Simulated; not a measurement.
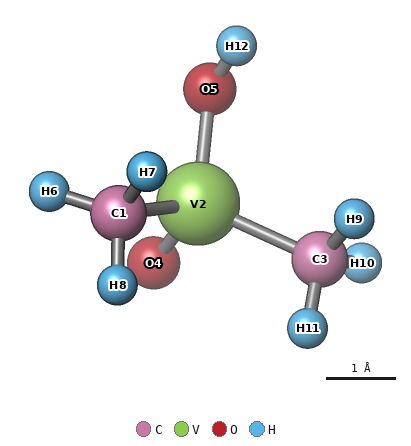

**Figure 1.** The structure as given in the input (ball-and-stick view, seen at a tilt; atoms are numbered from 1 in the order of the input). Sticks mark near contacts.

# C$_{2}$H$_{7}$O$_{2}$V: molecular dynamics (part 1 of 2)

The run: molecular dynamics of C$_{2}$H$_{7}$O$_{2}$V, SMILES [CH3][V]([CH3])(=[O])[OH]. Method and program: RKS BLYP/def2-SVP.

The geometry comes from this level: PBE0-D4/def2-TZVP. Figures and captions count atoms from 1; the log counts them from 0 in places.

### The input
```yaml
crystal:
  periodic: [false, false, false]
  atoms:
    - {symbol: C, position_ang: [-1.689431, 0.154740, 0.210320]}
    - {symbol: V, position_ang: [0.160087, 0.431366, -0.517762]}
    - {symbol: C, position_ang: [1.304805, -1.126573, 0.020420]}
    - {symbol: O, position_ang: [0.049974, 0.403936, -2.068299]}
    - {symbol: O, position_ang: [0.848787, 1.957133, 0.050143]}
    - {symbol: H, position_ang: [-2.369056, 0.921168, -0.167694]}
    - {symbol: H, position_ang: [-1.660972, 0.183509, 1.303788]}
    - {symbol: H, position_ang: [-2.034352, -0.826713, -0.129556]}
    - {symbol: H, position_ang: [1.425526, -1.134583, 1.107918]}
    - {symbol: H, position_ang: [2.281144, -1.071502, -0.465264]}
    - {symbol: H, position_ang: [0.794942, -2.038209, -0.306339]}
    - {symbol: H, position_ang: [0.965746, 2.090429, 0.996429]}
basis:
  gaussian: {orbitals: def2-SVP}
hamiltonian: {xc: {name: BLYP}}
md: {timestep: 1 fs, n_steps: 20, ensemble: nve, temperature: 1000, initial_velocities: maxwell_boltzmann, seed: 239}
```

Machine: 4 threads of Intel Xeon, 15 GiB of memory available, shared host.

Launched with:
```bash
dft run in.yaml --threads 4 --pin off --events-out ev --progress --plain --max-ram 11315MiB
```

### What the program printed
```
Functional definition: BLYP
  name "BLYP"
  cite "Becke, Phys. Rev. A 38, 3098 (1988) doi:10.1103/PhysRevA.38.3098"
  cite "Lee, Yang & Parr, Phys. Rev. B 37, 785 (1988) doi:10.1103/PhysRevB.37.785"
  parameter beta = 0.0042
  parameter a = 0.04918
  parameter b = 0.132
  parameter c = 0.2533
  parameter d = 0.349
  exchange = b88_x(beta = beta)
  correlation = lyp_c(a = a, b = b, c = c, d = d)
1390 factors; their error is unknown
mean field evaluation 1: about -31934.4190 eV, gradient 1.2e2 eV
mean field evaluation 2: about -31465.2645 eV, gradient 4.3e2 eV
mean field evaluation 4: about -31932.3984 eV, gradient 1.5e2 eV
mean field evaluation 8: about -31963.4180 eV, gradient 2.5e-1 eV
mean field -31963.41822945 eV, -1174.6339543492 hartree, gradient 2.0e-5 eV, S^2 0.000000; 0 other end points of the search recorded, 0 dependent functions left out
the calculation of the forces begins
reference -31963.41868224 eV, -1174.6339709892 hartree; 29, 29 occupied and 93, 93 virtual orbitals, 1390 factors
md step     0: t =     0.00 fs  T =  1000.0 K  F+E_penalty+E_count = -31963.41822945 eV  E_kin = 1.292600 eV  conserved = -31962.12562946 eV  (49 SCF iters)
these checks for a lower state are left out or cut short: starts, cluster_reference, orbital_swaps, neighbouring_geometries, increment
1390 factors; their error is unknown
mean field evaluation 16: about -31963.2320 eV, gradient 1.9e-4 eV
mean field -31963.23200448 eV, -1174.6271107079 hartree, gradient 1.7e-5 eV, S^2 0.000000; 0 other end points of the search recorded, 0 dependent functions left out
[... from here on the field's lines of each further geometry are left out, up to the last ...]
md step     1: t =     1.00 fs  T =   874.3 K  F+E_penalty+E_count = -31963.23200448 eV  E_kin = 1.130079 eV  conserved = -31962.10192526 eV  (35 SCF iters)
md step     2: t =     2.00 fs  T =   780.5 K  F+E_penalty+E_count = -31963.09841969 eV  E_kin = 1.008828 eV  conserved = -31962.08959189 eV  (36 SCF iters)
md step     3: t =     3.00 fs  T =   824.9 K  F+E_penalty+E_count = -31963.17767236 eV  E_kin = 1.066279 eV  conserved = -31962.11139322 eV  (35 SCF iters)
md step     4: t =     4.00 fs  T =   835.8 K  F+E_penalty+E_count = -31963.19641359 eV  E_kin = 1.080399 eV  conserved = -31962.11601479 eV  (35 SCF iters)
md step     5: t =     5.00 fs  T =   742.2 K  F+E_penalty+E_count = -31963.06538229 eV  E_kin = 0.959343 eV  conserved = -31962.10603890 eV  (37 SCF iters)
md step     6: t =     6.00 fs  T =   633.5 K  F+E_penalty+E_count = -31962.91815211 eV  E_kin = 0.818865 eV  conserved = -31962.09928712 eV  (36 SCF iters)
md step     7: t =     7.00 fs  T =   590.3 K  F+E_penalty+E_count = -31962.86204261 eV  E_kin = 0.763054 eV  conserved = -31962.09898878 eV  (36 SCF iters)
md step     8: t =     8.00 fs  T =   622.8 K  F+E_penalty+E_count = -31962.90805626 eV  E_kin = 0.805010 eV  conserved = -31962.10304579 eV  (36 SCF iters)
md step     9: t =     9.00 fs  T =   683.7 K  F+E_penalty+E_count = -31962.99350999 eV  E_kin = 0.883739 eV  conserved = -31962.10977092 eV  (35 SCF iters)
md step    10: t =    10.00 fs  T =   716.0 K  F+E_penalty+E_count = -31963.03317856 eV  E_kin = 0.925510 eV  conserved = -31962.10766846 eV  (35 SCF iters)
md step    11: t =    11.00 fs  T =   724.9 K  F+E_penalty+E_count = -31963.04796452 eV  E_kin = 0.936956 eV  conserved = -31962.11100810 eV  (36 SCF iters)
md step    12: t =    12.00 fs  T =   682.6 K  F+E_penalty+E_count = -31962.99644208 eV  E_kin = 0.882357 eV  conserved = -31962.11408540 eV  (36 SCF iters)
md step    13: t =    13.00 fs  T =   590.5 K  F+E_penalty+E_count = -31962.86235776 eV  E_kin = 0.763329 eV  conserved = -31962.09902884 eV  (35 SCF iters)
md step    14: t =    14.00 fs  T =   560.1 K  F+E_penalty+E_count = -31962.82564140 eV  E_kin = 0.723940 eV  conserved = -31962.10170111 eV  (36 SCF iters)
md step    15: t =    15.00 fs  T =   586.9 K  F+E_penalty+E_count = -31962.86598764 eV  E_kin = 0.758606 eV  conserved = -31962.10738157 eV  (36 SCF iters)
md step    16: t =    16.00 fs  T =   607.9 K  F+E_penalty+E_count = -31962.89289459 eV  E_kin = 0.785779 eV  conserved = -31962.10711549 eV  (36 SCF iters)
md step    17: t =    17.00 fs  T =   601.1 K  F+E_penalty+E_count = -31962.88695090 eV  E_kin = 0.776973 eV  conserved = -31962.10997795 eV  (35 SCF iters)
md step    18: t =    18.00 fs  T =   539.7 K  F+E_penalty+E_count = -31962.80763780 eV  E_kin = 0.697572 eV  conserved = -31962.11006584 eV  (36 SCF iters)
md step    19: t =    19.00 fs  T =   459.0 K  F+E_penalty+E_count = -31962.68590293 eV  E_kin = 0.593251 eV  conserved = -31962.09265194 eV  (35 SCF iters)
the calculation of the forces begins
reference -31962.75961888 eV, -1174.6097508572 hartree; 29, 29 occupied and 93, 93 virtual orbitals, 1390 factors
1390 factors; their error is unknown
mean field evaluation 160: about -31870.5832 eV, gradient 2.6e2 eV
mean field -31962.75916459 eV, -1174.6097341623 hartree, gradient 2.0e-5 eV, S^2 0.000000; 1 other end points of the search recorded, 0 dependent functions left out
the calculation of the forces begins
reference -31962.75961888 eV, -1174.6097508572 hartree; 29, 29 occupied and 93, 93 virtual orbitals, 1390 factors
md step    20: t =    20.00 fs  T =   515.1 K  F+E_penalty+E_count = -31962.75916459 eV  E_kin = 0.665861 eV  conserved = -31962.09330393 eV  (27 SCF iters)
```

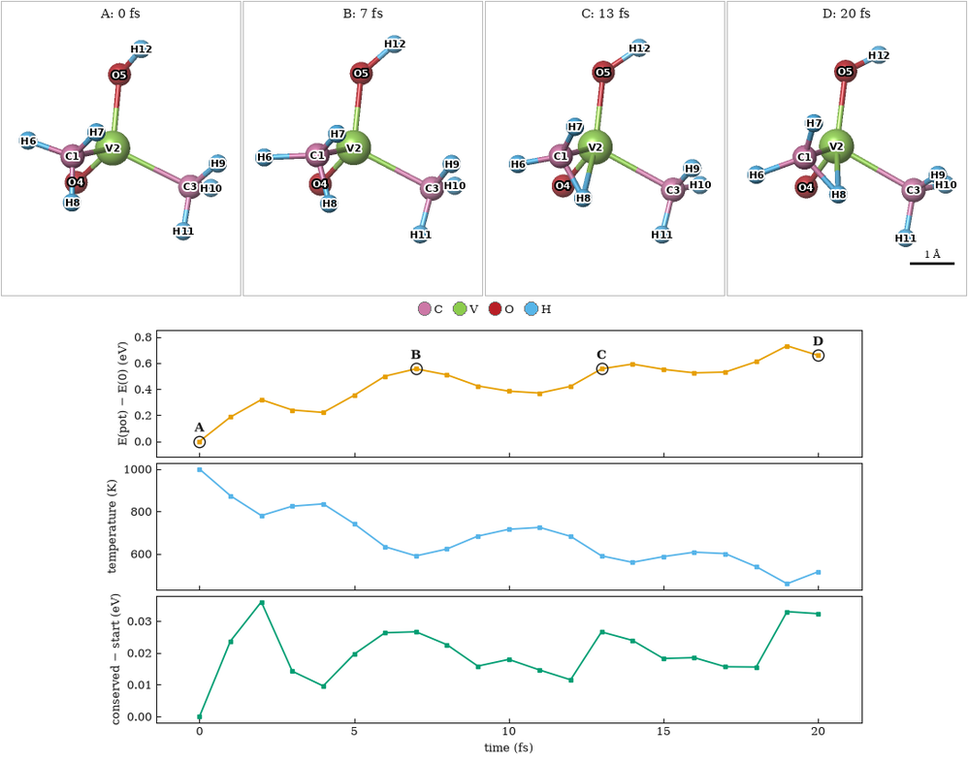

**Figure 2.** Frames of the molecular dynamics (ball-and-stick, seen at a tilt) above the curves, on which the letters mark them. The trajectory kept here has 21 frames over 20 fs. The temperature starts at 1000 K, ranges from 459 to 1000 K and averages 599 K over the second half. The potential energy ends 0.659 eV above its first value. The conserved quantity stays within 0.036 eV. After an unweighted best fit of the last frame on the first, the root-mean-square displacement is 0.47 Å, and H8 has moved furthest (0.80 Å).

```
Total energy: -31962.75961888 eV, -1174.6097508572 hartree
Atom 0 at    -1.694360     0.063418     0.332784 Å, force    -0.880694    -1.070804    -3.916694 eV/Å
Atom 1 at     0.129364     0.496244    -0.528378 Å, force     0.337414    -0.145649    -1.040162 eV/Å
Atom 2 at     1.190603    -1.185891    -0.030149 Å, force     0.601204    -0.640006     0.723442 eV/Å
Atom 3 at     0.176717     0.324618    -2.138757 Å, force    -0.495564     0.543383     1.597623 eV/Å
Atom 4 at     0.865280     2.009565     0.117703 Å, force    -3.580936    -1.092442    -1.567556 eV/Å
Atom 5 at    -2.710480     0.154060    -0.290587 Å, force     1.988998    -0.357825     1.066502 eV/Å
Atom 6 at    -1.824619     0.456332     1.296346 Å, force    -0.066212     0.706931     2.059952 eV/Å
Atom 7 at    -1.263673    -1.010873     0.310743 Å, force    -0.916197     0.777237     0.252874 eV/Å
Atom 8 at     1.079383    -1.386848     1.072707 Å, force    -0.207469     0.084542    -0.352144 eV/Å
Atom 9 at     2.296944    -1.164109    -0.179562 Å, force    -0.170583     0.328306    -0.304098 eV/Å
Atom 10 at     0.815444    -2.070486    -0.609938 Å, force    -0.010689     0.393236     0.193817 eV/Å
Atom 11 at     1.708715     2.088973     0.465409 Å, force     3.400727     0.473091     1.286445 eV/Å
Dipole moment:     0.166398    -0.116513     0.527192 e Å
```

### Trajectory as extended XYZ (Å, eV, eV/Å), 21 frames, from step=0 to step=20
```
12
Properties=species:S:1:pos:R:3:forces:R:3 step=0 time_fs=0.0 energy=-31963.41823 temperature=1000.0
C    -1.6894    0.1547    0.2103    0.0427   0.0806   0.0076
V     0.1601    0.4314   -0.5178    0.0078  -0.1475   1.1238
C     1.3048   -1.1266    0.0204    0.0299   0.0862   0.0085
O     0.0500    0.4039   -2.0683   -0.0674   0.0643  -1.4971
O     0.8488    1.9571    0.0501    0.1108   0.3727  -0.7687
H    -2.3691    0.9212   -0.1677   -0.3782   0.3819  -0.1873
H    -1.6610    0.1835    1.3038    0.0157   0.0248   0.5493
H    -2.0344   -0.8267   -0.1296   -0.1641  -0.4912  -0.1921
H     1.4255   -1.1346    1.1079    0.0672   0.0041   0.5460
H     2.2811   -1.0715   -0.4653    0.5138  -0.0011  -0.2451
H     0.7949   -2.0382   -0.3063   -0.2632  -0.4489  -0.1846
H     0.9657    2.0904    0.9964    0.0850   0.0742   0.8397
12
Properties=species:S:1:pos:R:3:forces:R:3 step=1 time_fs=1.0 energy=-31963.23200 temperature=874.3
C    -1.6867    0.1570    0.2142    1.2608  -1.0188   2.0056
V     0.1572    0.4347   -0.5192    0.2132  -0.1469   1.2862
C     1.3017   -1.1326    0.0166   -0.1323   0.4009  -0.0052
O     0.0585    0.3983   -2.0695   -0.1390   0.0975  -1.5563
O     0.8485    1.9597    0.0558   -0.4083  -0.0981  -3.1559
H    -2.3668    0.8409   -0.1845   -1.6148   1.7248  -0.7674
H    -1.6773    0.1658    1.3532    0.0014   0.1772  -0.8108
H    -1.9947   -0.8330   -0.1052   -0.1813  -0.8983  -0.3223
H     1.3801   -1.1288    1.1052    0.1562  -0.0269   0.6213
H     2.2781   -1.0651   -0.4609    0.5990  -0.0297  -0.2104
H     0.7838   -2.0282   -0.3199   -0.3235  -0.6333  -0.2643
H     1.0216    2.0969    0.9513    0.5686   0.4516   3.1794
12
Properties=species:S:1:pos:R:3:forces:R:3 step=2 time_fs=2.0 energy=-31963.09842 temperature=780.5
C    -1.6830    0.1584    0.2198    1.7688  -1.6562   3.1035
V     0.1543    0.4380   -0.5204    0.3930  -0.1465   1.3820
C     1.2986   -1.1383    0.0129   -0.2106   0.5124   0.0610
O     0.0669    0.3928   -2.0716   -0.2022   0.1315  -1.5528
O     0.8479    1.9622    0.0596   -0.6663  -0.2151  -3.3254
H    -2.3800    0.7772   -0.2086   -2.2634   2.2408  -1.0587
H    -1.6936    0.1499    1.3949    0.0019   0.3366  -1.6758
H    -1.9568   -0.8480   -0.0840   -0.0863  -0.9563  -0.3253
H     1.3361   -1.1232    1.1085    0.2285  -0.0666   0.4427
H     2.2809   -1.0590   -0.4586    0.4888  -0.0747  -0.0839
H     0.7695   -2.0244   -0.3359   -0.2512  -0.5975  -0.2565
H     1.0829    2.1077    0.9366    0.7989   0.4917   3.2891
12
Properties=species:S:1:pos:R:3:forces:R:3 step=3 time_fs=3.0 energy=-31963.17767 temperature=824.9
C    -1.6779    0.1585    0.2278    0.9492  -1.4735   2.8914
V     0.1515    0.4413   -0.5213    0.5477  -0.1595   1.3963
C     1.2952   -1.1436    0.0091   -0.2634   0.4471   0.1596
O     0.0752    0.3873   -2.0747   -0.2558   0.1664  -1.4846
O     0.8469    1.9646    0.0614   -0.1373   0.1315  -1.1756
H    -2.4149    0.7348   -0.2429   -1.6428   1.5892  -0.6111
H    -1.7098    0.1371    1.4206    0.0101   0.4669  -2.0477
H    -1.9198   -0.8720   -0.0659    0.0618  -0.6432  -0.2346
H     1.2943   -1.1183    1.1160    0.3031  -0.1184   0.0932
H     2.2883   -1.0536   -0.4571    0.2343  -0.1338   0.0976
H     0.7529   -2.0262   -0.3544   -0.0564  -0.3681  -0.1605
H     1.1519    2.1232    0.9534    0.2495   0.0954   1.0758
12
Properties=species:S:1:pos:R:3:forces:R:3 step=4 time_fs=4.0 energy=-31963.19641 temperature=835.8
C    -1.6720    0.1574    0.2381   -0.5538  -1.0569   1.7958
V     0.1488    0.4446   -0.5220    0.6791  -0.1804   1.3176
C     1.2917   -1.1486    0.0055   -0.3298   0.2974   0.2398
O     0.0833    0.3820   -2.0787   -0.3006   0.2021  -1.3444
O     0.8458    1.9670    0.0625    0.7015   0.5418   0.9736
H    -2.4655    0.7078   -0.2831   -0.3076   0.5266   0.2766
H    -1.7260    0.1289    1.4267    0.0181   0.5561  -1.9934
H    -1.8821   -0.9023   -0.0500    0.1881  -0.1121  -0.1140
H     1.2555   -1.1145    1.1244    0.3848  -0.1763  -0.2859
H     2.2979   -1.0494   -0.4546   -0.0666  -0.1954   0.2789
H     0.7357   -2.0315   -0.3745    0.1957  -0.0515  -0.0144
H     1.2232    2.1397    0.9805   -0.6088  -0.3515  -1.1303
12
Properties=species:S:1:pos:R:3:forces:R:3 step=5 time_fs=5.0 energy=-31963.06538 temperature=742.2
C    -1.6665    0.1554    0.2499   -1.8050  -0.8831   0.4141
V     0.1463    0.4478   -0.5224    0.7868  -0.1927   1.1492
C     1.2878   -1.1533    0.0021   -0.4168   0.1588   0.2763
O     0.0912    0.3767   -2.0835   -0.3388   0.2376  -1.1311
O     0.8452    1.9698    0.0641    1.3334   0.7671   2.1251
H    -2.5191    0.6857   -0.3205    0.8754  -0.2589   1.0529
H    -1.7420    0.1259    1.4137    0.0094   0.6047  -1.5179
H    -1.8426   -0.9336   -0.0352    0.2506   0.4297  -0.0121
H     1.2203   -1.1124    1.1300    0.4632  -0.2305  -0.5734
H     2.3069   -1.0472   -0.4495   -0.3196  -0.2455   0.4130
H     0.7204   -2.0374   -0.3946    0.4268   0.2360   0.1306
H     1.2887    2.1527    0.9968   -1.2654  -0.6232  -2.3267
```

Timing: the run behind this (12 atoms in its input) took 25 s of wall time on 4 threads of Intel Xeon Platinum 8488C. The machine was shared, and the program was a development build.
